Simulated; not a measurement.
# La₂O₃: thermopower against doping

La₂O₃, hexagonal, space group P6/mmm (No. 191); a = 6.303 Å and c = 3.252 Å. Bands from the unnamed code (PBEsol, 12 × 12 × 16 k-points) were interpolated to a fine mesh. The Boltzmann equation is solved for rigid bands with a constant relaxation time τ. The cell was relaxed with the same functional.

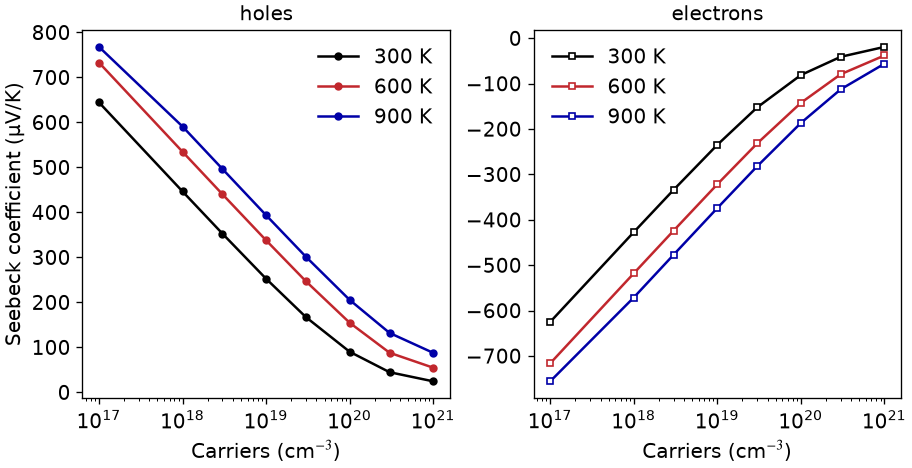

## Questions

1. Which carriers give the larger |S| at 300 K and 10²⁰ cm⁻³?
2. What is S of holes at 10¹⁹ cm⁻³ and 300 K?
3. What does heating to 900 K do to it?
4. Why does |S| fall with doping?

## Answers

1. Holes: 90 µV/K against 81 µV/K.
2. About 252 µV/K.
3. |S| rises to 394 µV/K.
4. More carriers bring the Fermi level closer to the band of the holes or into it, so that each carries less energy relative to the Fermi level.

The structure is taken as given: this run doesn't tell whether it is the form that the compound takes at room conditions.

Unless a measurement is named, the values are calculated.

Wall times in the study that this comes from, which may hold more runs than are used here (unnamed code, PBEsol, La2O3, 5 atoms, cutoff 600 eV), all on 4 threads of Arm Neoverse V2, shared host:

| run | k-mesh | dense mesh | runs | wall time |
| --- | --- | --- | --- | --- |
| SCF | 3×3×6 | – | 1 | 2.4 s |
| cell relaxation | 6×6×8 | – | 2 | 22 to 30 s each |
| SCF, dense-mesh levels and bands, from a saved state | 6×6×8 | 12×12×16 | 1 | 12 s |
| SCF and states at listed k-points, from a saved state | 6×6×8 | – | 1 | 9.3 s |

Each time is that of one step. Some steps read the files of earlier runs, which need not all be listed here.
